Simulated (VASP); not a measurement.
# A VASP study of Mn2Ga2S5 (PBEsol + U): structure first, properties next, part 3 of 7

Aim: relax Mn2Ga2S5, then compute properties on the relaxed cell. The start is a computed cell from the Materials Project.

VASP 6.6.1; PBEsol, DFT+U (Mn d 3 eV), spin-polarised from a ferromagnetic start; plane waves and PAW (Mn_pv, Ga_d, S).

Still holding for the runs below: The magnetic state follows from one typed start and may not be the lowest. The bonds form layers, held to each other by dispersion, which PBEsol lacks, so the spacing between them is unreliable. The valence top and the conduction bottom belong to opposite spins.

So far, gap on the k-mesh (eV): step 2 (full relaxation (PBEsol + U)) 0.103. The relaxed cell has a = 3.678, c = 15.342 Å (conventional setting).

### 3. Second relaxation

A relaxation keeps the plane waves of the cell it began with, so it is repeated from the new cell, on a basis made for it.

Contents of INCAR:

```
SYSTEM = Mn2Ga2S5
PREC = Accurate
ENCUT = 400
EDIFF = 1E-06
NELM = 100
ISMEAR = 0
SIGMA = 0.05
LREAL = .FALSE.
ALGO = Normal
GGA = PS
NBANDS = 60
ISPIN = 2
MAGMOM = 4 4 0 0 0 0 0 0 0
LDAU = .TRUE.
LDAUTYPE = 2
LDAUL = 2 -1 -1
LDAUU = 3 0 0
LDAUJ = 0 0 0
LDAUPRINT = 1
LASPH = .TRUE.
LMAXMIX = 4
LORBIT = 11
LWAVE = .FALSE.
LCHARG = .FALSE.
KPAR = 8
IBRION = 2
NSW = 60
ISIF = 3
EDIFFG = -0.01
```

Contents of POSCAR:

```
Mn2Ga2S5
1.0
    3.6778439483      0.0000000000      0.0000000000
   -1.8389219742      3.1851062904      0.0000000000
    0.0000000000      0.0000000000     15.3422073142
Mn Ga S
2 2 5
Direct
    0.3333333300      0.6666666700      0.4015852320
    0.6666666700      0.3333333300      0.5984147680
    0.3333333300      0.6666666700      0.8282288098
    0.6666666700      0.3333333300      0.1717711902
    0.0000000000      0.0000000000      0.5000000000
    0.3333333300      0.6666666700      0.6855393776
    0.6666666700      0.3333333300      0.3144606224
    0.3333333300      0.6666666700      0.1062598604
    0.6666666700      0.3333333300      0.8937401396
```

Contents of KPOINTS:

```
Automatic mesh
0
Gamma
6 6 2
0 0 0
```

PAW data sets: Mn_pv, Ga_d and S (PBE family, release 64).

Run with:

```
mpirun -np 8 vasp_std
```

Log:

```text
[banner, memory and clock lines left out]
running    8 mpi-ranks, on    1 nodes
 distrk:  each k-point on    1 cores,    8 groups
 distr:  one band on    1 cores,    1 groups

 POSCAR found type information on POSCAR MnGaS
 POSCAR found :  3 types and       9 ions
 [... a notice as in an earlier step ...]

 [... a notice as in an earlier step ...]

 LDA part: xc-table for (Slater+PW92), standard interpolation
 POSCAR, INCAR and KPOINTS ok, starting setup
 FFT: planning ... GRIDC
 FFT: planning ... GRID_SOFT
 FFT: planning ... GRID
 WAVECAR not read
 entering main loop
       N       E                     dE             d eps       ncg     rms          rms(c)
DAV:   1     0.809970614490E+03    0.80997E+03   -0.33653E+04  3940   0.149E+03
DAV:   2     0.775592973954E+02   -0.73241E+03   -0.67641E+03  3560   0.476E+02
DAV:   3    -0.435628404850E+02   -0.12112E+03   -0.11739E+03  3876   0.156E+02
DAV:   4    -0.517162931249E+02   -0.81535E+01   -0.80611E+01  4176   0.428E+01
DAV:   5    -0.519994754723E+02   -0.28318E+00   -0.28246E+00  4208   0.786E+00    0.215E+01
DAV:   6    -0.511668592181E+02    0.83262E+00   -0.27122E+01  3932   0.379E+01    0.225E+01
DAV:   7    -0.513430862292E+02   -0.17623E+00   -0.33903E+00  3876   0.115E+01    0.126E+01
DAV:   8    -0.511347955505E+02    0.20829E+00   -0.62913E-01  4452   0.765E+00    0.671E+00
DAV:   9    -0.512192930739E+02   -0.84498E-01   -0.39598E-01  4688   0.392E+00    0.197E+00
DAV:  10    -0.512281788307E+02   -0.88858E-02   -0.16687E-01  3992   0.285E+00    0.105E+00
DAV:  11    -0.512370570952E+02   -0.88783E-02   -0.14063E-02  4340   0.534E-01    0.582E-01
DAV:  12    -0.512446653419E+02   -0.76082E-02   -0.54128E-03  3880   0.283E-01    0.322E-01
DAV:  13    -0.512472112069E+02   -0.25459E-02   -0.10662E-03  4360   0.195E-01    0.197E-01
DAV:  14    -0.512483683213E+02   -0.11571E-02   -0.36106E-04  4124   0.101E-01    0.132E-01
DAV:  15    -0.512493257112E+02   -0.95739E-03   -0.73908E-04  3820   0.105E-01    0.512E-02
DAV:  16    -0.512493860091E+02   -0.60298E-04   -0.67681E-05  4372   0.308E-02    0.265E-02
DAV:  17    -0.512494049152E+02   -0.18906E-04   -0.17929E-05  3556   0.201E-02    0.149E-02
DAV:  18    -0.512494069358E+02   -0.20206E-05   -0.37706E-06  3728   0.105E-02    0.711E-03
DAV:  19    -0.512494073783E+02   -0.44245E-06   -0.77397E-07  2256   0.356E-03
   1 F= -.51249407E+02 E0= -.51249270E+02  d E =-.512494E+02  mag=     9.9967
 curvature:   0.00 expect dE= 0.000E+00 dE for cont linesearch  0.000E+00
 trial: gam= 0.00000 g(F)=  0.202E-04 g(S)=  0.103E-04 ort = 0.000E+00 (trialstep = 0.100E+01)
 search vector abs. value=  0.305E-04
 bond charge predicted
       N       E                     dE             d eps       ncg     rms          rms(c)
DAV:   1    -0.512494530369E+02   -0.46101E-04   -0.31640E-03  4012   0.233E-01    0.457E-02
DAV:   2    -0.512494428435E+02    0.10193E-04   -0.18438E-04  4048   0.762E-02    0.244E-02
DAV:   3    -0.512494381658E+02    0.46777E-05   -0.15235E-05  4808   0.194E-02    0.147E-02
DAV:   4    -0.512494353404E+02    0.28253E-05   -0.30570E-06  3480   0.956E-03    0.757E-03
DAV:   5    -0.512494349328E+02    0.40761E-06   -0.12909E-06  2580   0.670E-03
   2 F= -.51249435E+02 E0= -.51249296E+02  d E =-.275546E-04  mag=     9.9963
[... from here on, the cycles between the ionic steps are left out ...]
   3 F= -.51249486E+02 E0= -.51249346E+02  d E =-.789919E-04  mag=     9.9962
   4 F= -.51249451E+02 E0= -.51249308E+02  d E =-.439243E-04  mag=     9.9961
   5 F= -.51249495E+02 E0= -.51249355E+02  d E =-.879769E-04  mag=     9.9961
   6 F= -.51249506E+02 E0= -.51249365E+02  d E =-.110932E-04  mag=     9.9961
   7 F= -.51249536E+02 E0= -.51249389E+02  d E =-.403530E-04  mag=     9.9960
   8 F= -.51249584E+02 E0= -.51249427E+02  d E =-.884683E-04  mag=     9.9957
   9 F= -.51249635E+02 E0= -.51249459E+02  d E =-.139323E-03  mag=     9.9950
  10 F= -.51249690E+02 E0= -.51249519E+02  d E =-.554959E-04  mag=     9.9951
  11 F= -.51249824E+02 E0= -.51249667E+02  d E =-.188980E-03  mag=     9.9956
  12 F= -.51249941E+02 E0= -.51249812E+02  d E =-.306666E-03  mag=     9.9964
  13 F= -.51249980E+02 E0= -.51249851E+02  d E =-.385138E-04  mag=     9.9965
  14 F= -.51250059E+02 E0= -.51249924E+02  d E =-.117333E-03  mag=     9.9964
  15 F= -.51250063E+02 E0= -.51249920E+02  d E =-.122068E-03  mag=     9.9961
  16 F= -.51250087E+02 E0= -.51249949E+02  d E =-.146005E-03  mag=     9.9961
  17 F= -.51250121E+02 E0= -.51249980E+02  d E =-.337927E-04  mag=     9.9961
  18 F= -.51250176E+02 E0= -.51250031E+02  d E =-.887604E-04  mag=     9.9960
  19 F= -.51250183E+02 E0= -.51250036E+02  d E =-.957284E-04  mag=     9.9959
 curvature:  -8.31 expect dE=-0.639E-03 dE for cont linesearch -0.127E-05
 trial: gam= 0.40601 g(F)=  0.250E-04 g(S)=  0.519E-04 ort = 0.146E-04 (trialstep = 0.560E+00)
 search vector abs. value=  0.319E-03
 bond charge predicted
       N       E                     dE             d eps       ncg     rms          rms(c)
DAV:   1    -0.512501811230E+02    0.19930E-05   -0.91166E-03  4204   0.641E-01    0.759E-02
DAV:   2    -0.512502291155E+02   -0.47992E-04   -0.97961E-04  3900   0.188E-01    0.353E-02
DAV:   3    -0.512502205087E+02    0.86067E-05   -0.56250E-05  4876   0.453E-02    0.241E-02
DAV:   4    -0.512502160078E+02    0.45009E-05   -0.71010E-06  4304   0.144E-02    0.146E-02
DAV:   5    -0.512502140184E+02    0.19894E-05   -0.26378E-06  3272   0.111E-02    0.521E-03
DAV:   6    -0.512502140565E+02   -0.38124E-07   -0.14280E-06  2164   0.638E-03
  20 F= -.51250214E+02 E0= -.51250071E+02  d E =-.309785E-04  mag=     9.9961
 trial-energy change:   -0.000031  1 .order   -0.000032   -0.000046   -0.000019
 step:   0.9349(harm=  0.9349)  dis= 0.00167  next Energy=   -51.250222 (dE=-0.387E-04)
 reached required accuracy - stopping structural energy minimisation
```

It took 6.1 min on 8 MPI ranks of AMD EPYC 7R13 (Zen 3), shared host; peak memory 3 GiB.

From OUTCAR (step 3):

```text
  LATTYP: Found a hexagonal cell.
 ALAT       =     3.6778439483
 C/A-ratio  =     4.1715221010

The static configuration has the point symmetry D_3d.

 Found     14 irreducible k-points:

   ENCUT  =  400.0 eV  29.40 Ry    5.42 a.u.   6.00  6.00 25.02*2*pi/ulx,y,z

   NELECT =      82.0000    total number of electrons

atom =   1  type =  1  l = 2

 onsite density matrix

spin component  1

  0.9314  0.0000  0.0000  0.0104 -0.0000
  0.0000  0.9433  0.0000 -0.0000  0.0104
  0.0000  0.0000  0.9231  0.0000  0.0000
  0.0104 -0.0000  0.0000  0.9433 -0.0000
 -0.0000  0.0104  0.0000 -0.0000  0.9314

spin component  2

  0.0462  0.0000  0.0000  0.0384  0.0000
  0.0000  0.0739  0.0000 -0.0000  0.0384
  0.0000  0.0000  0.0152  0.0000  0.0000
  0.0384 -0.0000  0.0000  0.0739 -0.0000
  0.0000  0.0384  0.0000 -0.0000  0.0462

 occupancies and eigenvectors

  o =  0.0152  v =  0.0000  0.0000  0.0000  0.0000  0.0000 -0.0000  0.0000  1.0000  0.0000 -0.0000      0.0000  0.0000  0.0000  0.0000  0.0000  0.0000  0.0000  0.0000  0.0000  0.0000
  o =  0.0193  v =  0.0000  0.0000  0.0000  0.0000  0.0000 -0.6665  0.3335 -0.0000  0.4682 -0.4747      0.0000  0.0000  0.0000  0.0000  0.0000  0.0000  0.0000  0.0000  0.0000  0.0000
  o =  0.0193  v =  0.0000  0.0000  0.0000  0.0000  0.0000  0.4747  0.4682  0.0000 -0.3335 -0.6665      0.0000  0.0000  0.0000  0.0000  0.0000  0.0000  0.0000  0.0000  0.0000  0.0000
  o =  0.1008  v =  0.0000  0.0000  0.0000  0.0000  0.0000 -0.4684 -0.4743 -0.0000 -0.6668 -0.3332      0.0000  0.0000  0.0000  0.0000  0.0000  0.0000  0.0000  0.0000  0.0000  0.0000
  o =  0.1008  v =  0.0000  0.0000  0.0000  0.0000  0.0000  0.3332 -0.6668  0.0000  0.4743 -0.4684      0.0000  0.0000  0.0000  0.0000  0.0000  0.0000  0.0000  0.0000  0.0000  0.0000
  o =  0.9231  v = -0.0000  0.0000  1.0000  0.0000 -0.0000  0.0000  0.0000  0.0000  0.0000  0.0000      0.0000  0.0000  0.0000  0.0000  0.0000  0.0000  0.0000  0.0000  0.0000  0.0000
  o =  0.9254  v = -0.7051  0.2906 -0.0000  0.4084 -0.5017  0.0000  0.0000  0.0000  0.0000  0.0000      0.0000  0.0000  0.0000  0.0000  0.0000  0.0000  0.0000  0.0000  0.0000  0.0000
  o =  0.9254  v =  0.5017  0.4084  0.0000 -0.2906 -0.7051  0.0000  0.0000  0.0000  0.0000  0.0000      0.0000  0.0000  0.0000  0.0000  0.0000  0.0000  0.0000  0.0000  0.0000  0.0000
  o =  0.9493  v = -0.4084 -0.5017 -0.0000 -0.7050 -0.2906  0.0000  0.0000  0.0000  0.0000  0.0000      0.0000  0.0000  0.0000  0.0000  0.0000  0.0000  0.0000  0.0000  0.0000  0.0000
  o =  0.9493  v =  0.2906 -0.7050  0.0000  0.5017 -0.4084  0.0000  0.0000  0.0000  0.0000  0.0000      0.0000  0.0000  0.0000  0.0000  0.0000  0.0000  0.0000  0.0000  0.0000  0.0000

atom =   2  type =  1  l = 2

 onsite density matrix

spin component  1

spin component  2

 occupancies and eigenvectors

  o =  0.0152  v =  0.0000  0.0000  0.0000  0.0000  0.0000 -0.0000  0.0000  1.0000  0.0000 -0.0000      0.0000  0.0000  0.0000  0.0000  0.0000  0.0000  0.0000  0.0000  0.0000  0.0000
  o =  0.0193  v =  0.0000  0.0000  0.0000  0.0000  0.0000 -0.6653  0.3346 -0.0000  0.4674 -0.4764      0.0000  0.0000  0.0000  0.0000  0.0000  0.0000  0.0000  0.0000  0.0000  0.0000
  o =  0.0193  v =  0.0000  0.0000  0.0000  0.0000  0.0000  0.4764  0.4674  0.0000 -0.3346 -0.6653      0.0000  0.0000  0.0000  0.0000  0.0000  0.0000  0.0000  0.0000  0.0000  0.0000
  o =  0.1008  v =  0.0000  0.0000  0.0000  0.0000  0.0000 -0.4683 -0.4745 -0.0000 -0.6667 -0.3333      0.0000  0.0000  0.0000  0.0000  0.0000  0.0000  0.0000  0.0000  0.0000  0.0000
  o =  0.1008  v =  0.0000  0.0000  0.0000  0.0000  0.0000  0.3333 -0.6667  0.0000  0.4745 -0.4683      0.0000  0.0000  0.0000  0.0000  0.0000  0.0000  0.0000  0.0000  0.0000  0.0000
  o =  0.9231  v = -0.0000  0.0000  1.0000  0.0000 -0.0000  0.0000  0.0000  0.0000  0.0000  0.0000      0.0000  0.0000  0.0000  0.0000  0.0000  0.0000  0.0000  0.0000  0.0000  0.0000
  o =  0.9254  v = -0.7050  0.2906 -0.0000  0.4084 -0.5017  0.0000  0.0000  0.0000  0.0000  0.0000      0.0000  0.0000  0.0000  0.0000  0.0000  0.0000  0.0000  0.0000  0.0000  0.0000
  o =  0.9254  v =  0.5017  0.4084  0.0000 -0.2906 -0.7050  0.0000  0.0000  0.0000  0.0000  0.0000      0.0000  0.0000  0.0000  0.0000  0.0000  0.0000  0.0000  0.0000  0.0000  0.0000
  o =  0.9493  v = -0.4084 -0.5017 -0.0000 -0.7050 -0.2906  0.0000  0.0000  0.0000  0.0000  0.0000      0.0000  0.0000  0.0000  0.0000  0.0000  0.0000  0.0000  0.0000  0.0000  0.0000
  o =  0.9493  v =  0.2906 -0.7050  0.0000  0.5017 -0.4084  0.0000  0.0000  0.0000  0.0000  0.0000      0.0000  0.0000  0.0000  0.0000  0.0000  0.0000  0.0000  0.0000  0.0000  0.0000

 E-fermi :   5.4146

 spin component 1
 k-point     1 :       0.0000    0.0000    0.0000
  band No.  band energies     occupation
    ...
     42       3.9774      1.00000
     43       4.6266      1.00000
     44       4.6266      1.00000
     45       5.3517      0.96229
     46       5.3517      0.96229
     47       5.4970      0.00987
     48       6.0057      0.00000
     49       8.2126      0.00000
     50       8.8327      0.00000
     51       9.1401      0.00000
    ...

 k-point     2 :       0.1667    0.0000    0.0000
  band No.  band energies     occupation
    ...
     42       3.7365      1.00000
     43       3.8968      1.00000
     44       4.3894      1.00000
     45       4.4320      1.00000
     46       5.2593      0.99999
     47       6.6322      0.00000
     48       6.8645      0.00000
     49       8.4012      0.00000
     50       8.6585      0.00000
     51       9.2780      0.00000
    ...

 k-point     3 :       0.3333    0.0000    0.0000
  band No.  band energies     occupation
    ...
     42       3.0166      1.00000
     43       3.3044      1.00000
     44       4.0707      1.00000
     45       4.1979      1.00000
     46       5.2292      1.00000
     47       6.3705      0.00000
     48       6.6191      0.00000
     49       7.4665      0.00000
     50       8.2098      0.00000
     51       8.7728      0.00000
    ...

 k-point     4 :       0.5000    0.0000    0.0000
  band No.  band energies     occupation
    ...
     42       2.4982      1.00000
     43       2.8058      1.00000
     44       3.8789      1.00000
     45       4.5804      1.00000
     46       5.2418      1.00000
     47       6.0134      0.00000
     48       6.4254      0.00000
     49       6.9004      0.00000
     50       7.6442      0.00000
     51       8.2922      0.00000
    ...

  Total        0.0288325      0.0288325     -0.0094174     -0.0000000      0.0000000      0.0000000
  in kB        0.2583885      0.2583885     -0.0843959     -0.0000000      0.0000000      0.0000000
  external PRESSURE =       0.1441270 kB  Pullay stress =       0.0000000 kB

  energy-cutoff  :      400.00
  volume of cell :      178.78
      direct lattice vectors                 reciprocal lattice vectors
     3.677773789  0.000000000  0.000000000     0.271903618  0.156983627 -0.000000000
    -1.838886894  3.185045530  0.000000000    -0.000000000  0.313967254 -0.000000000
    -0.000000000  0.000000000 15.262254884    -0.000000000 -0.000000000  0.065521118

 POSITION                                       TOTAL-FORCE (eV/Angst)
 -----------------------------------------------------------------------------------
     -0.00000      2.12336      6.12114         0.000000     -0.000000     -0.004086
      1.83889      1.06168      9.14112        -0.000000      0.000000      0.004086
     -0.00000      2.12336     12.66840        -0.000000      0.000000      0.002999
      1.83889      1.06168      2.59386         0.000000     -0.000000     -0.002999
     -0.00000      0.00000      7.63113        -0.000000     -0.000000     -0.000000
     -0.00000      2.12336     10.47886        -0.000000      0.000000      0.002511
      1.83889      1.06168      4.78339         0.000000     -0.000000     -0.002511
     -0.00000      2.12336      1.58879        -0.000000      0.000000      0.004164
      1.83889      1.06168     13.67346         0.000000     -0.000000     -0.004164
 -----------------------------------------------------------------------------------
    total drift:                                0.000000      0.000000      0.000000

  FREE ENERGIE OF THE ION-ELECTRON SYSTEM (eV)
  ---------------------------------------------------
  free  energy   TOTEN  =       -51.2502140565 eV

  energy  without entropy=      -51.2499287356  energy(sigma->0) =      -51.25007140

 total charge
# of ion       s       p       d       tot
------------------------------------------
    1        0.233   6.195   4.909  11.336
    2        0.233   6.195   4.909  11.336
    3        0.832   0.770  10.057  11.659
    4        0.832   0.770  10.057  11.659
    5        1.319   2.422   0.000   3.741
    6        1.319   2.435   0.000   3.755
    7        1.319   2.435   0.000   3.755
    8        1.338   2.355   0.000   3.692
    9        1.338   2.355   0.000   3.692
--------------------------------------------------
tot          8.762  25.931  29.932  64.626

 magnetization (x)
# of ion       s       p       d       tot
------------------------------------------
    1        0.041   0.037   4.407   4.485
    2        0.041   0.037   4.407   4.485
    3        0.012   0.010   0.004   0.026
    4        0.012   0.010   0.004   0.026
    5        0.021   0.066   0.000   0.087
    6        0.016   0.033   0.000   0.048
    7        0.016   0.033   0.000   0.048
    8        0.001   0.017   0.000   0.018
    9        0.001   0.017   0.000   0.018
--------------------------------------------------
tot          0.161   0.259   8.822   9.242

[... 4 parts as in an earlier step ...]

[... 11 further parts left out ...]
```

Relaxation path:

```csv
step,energy less that of the first step (eV),largest force (eV/Å),pressure (GPa),volume (Å³)
1,0.0000,0.0101,0.00,179.72
2,0.0000,0.0111,-0.02,179.73
3,-0.0001,0.0154,-0.03,179.76
4,0.0000,0.0234,-0.09,179.82
5,-0.0001,0.0176,-0.05,179.78
6,-0.0001,0.0160,-0.05,179.77
7,-0.0001,0.0114,-0.04,179.74
8,-0.0002,0.0145,-0.03,179.68
9,-0.0002,0.0212,-0.01,179.57
10,-0.0003,0.0194,0.00,179.52
11,-0.0004,0.0111,0.03,179.36
12,-0.0005,0.0322,0.08,179.06
13,-0.0006,0.0301,0.04,179.04
14,-0.0007,0.0243,0.04,179.01
15,-0.0007,0.0279,-0.03,178.94
16,-0.0007,0.0200,-0.03,178.97
17,-0.0007,0.0179,0.00,178.93
18,-0.0008,0.0153,0.03,178.80
19,-0.0008,0.0147,0.03,178.76
20,-0.0008,0.0042,0.01,178.78
```

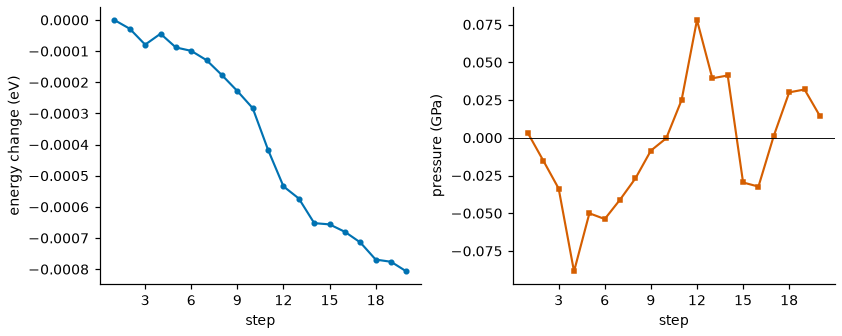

Energy and pressure along the relaxation.

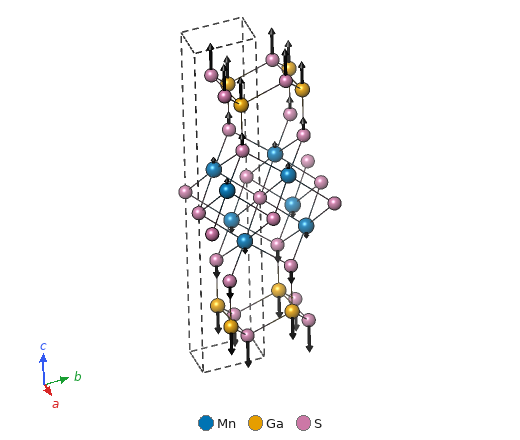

Displacements in the relaxation, exaggerated, measured against the changing cell; the longest in the cell stands for 0.03 Å. 2×2×1 cells are drawn. Some periodic images of atoms are drawn too.

```csv
"conventional cell, symmetrised",before,after,change
a (Å),3.678,3.678,-0.0 %
b (Å),3.678,3.678,-0.0 %
c (Å),15.342,15.262,-0.5 %
volume (Å³/atom),19.97,19.86,-0.5 %
```

The atoms that moved most (Å, as changes of fractional coordinates times the final cell):

```csv
atom,dx,dy,dz,length
S9,0.000,0.000,0.033,0.033
S8,0.000,0.000,-0.033,0.033
Ga4,0.000,0.000,-0.028,0.028
Ga3,0.000,0.000,0.028,0.028
S7,0.000,0.000,-0.016,0.016
S6,0.000,0.000,0.016,0.016
Mn1,0.000,0.000,-0.008,0.008
Mn2,0.000,0.000,0.008,0.008
```

The relaxed structure:

```cif
data_structure
_symmetry_space_group_name_H-M 'P 1'
_symmetry_Int_Tables_number 1
_cell_length_a 3.6778
_cell_length_b 3.6778
_cell_length_c 15.2623
_cell_angle_alpha 90.000
_cell_angle_beta 90.000
_cell_angle_gamma 120.000
_cell_volume 178.78
loop_
_atom_site_label
_atom_site_type_symbol
_atom_site_fract_x
_atom_site_fract_y
_atom_site_fract_z
_atom_site_occupancy
Mn1 Mn 0.33333 0.66667 0.40106 1
Mn2 Mn 0.66667 0.33333 0.59894 1
Ga3 Ga 0.33333 0.66667 0.83005 1
Ga4 Ga 0.66667 0.33333 0.16995 1
S5 S 0.00000 0.00000 0.50000 1
S6 S 0.33333 0.66667 0.68659 1
S7 S 0.66667 0.33333 0.31341 1
S8 S 0.33333 0.66667 0.10410 1
S9 S 0.66667 0.33333 0.89590 1
```

Numbers from this step:

| Property | Result |
| --- | --- |
| free energy (TOTEN) | -51.2502 eV |
| energy at zero smearing | -51.2501 eV |
| Fermi energy | 5.415 eV |
| pressure | 0.01441 GPa |
| least direct gap on the k-mesh, within one spin | 0.1453 eV |
| SCF cycles over all ionic steps | 133 |
| gap on the k-mesh | 0.1006 eV |

It ends with a largest force of 0.004 eV/Å and a pressure of 0.01 GPa.

[end of part 3 of 7]

[Lines on the potential files, build, host, timing and source positions are cut from VASP's logs without a mark.]

[Logs are printed without paths, hosts, clocks, repeated set-up lines and the standing remarks that a program may print on its own settings, such as how far it seeks lower states.]

[Hosts, paths, dates, database ids (printed as entryN), source tags and the programs' standing remarks are cut or masked in the printed files.]

[A measured line is paired with the nearest computed mode of its activity, which favours agreement.]

[In band tables of VASP the shares of atoms and orbitals are scaled to a sum of 1 inside the atoms' spheres.]
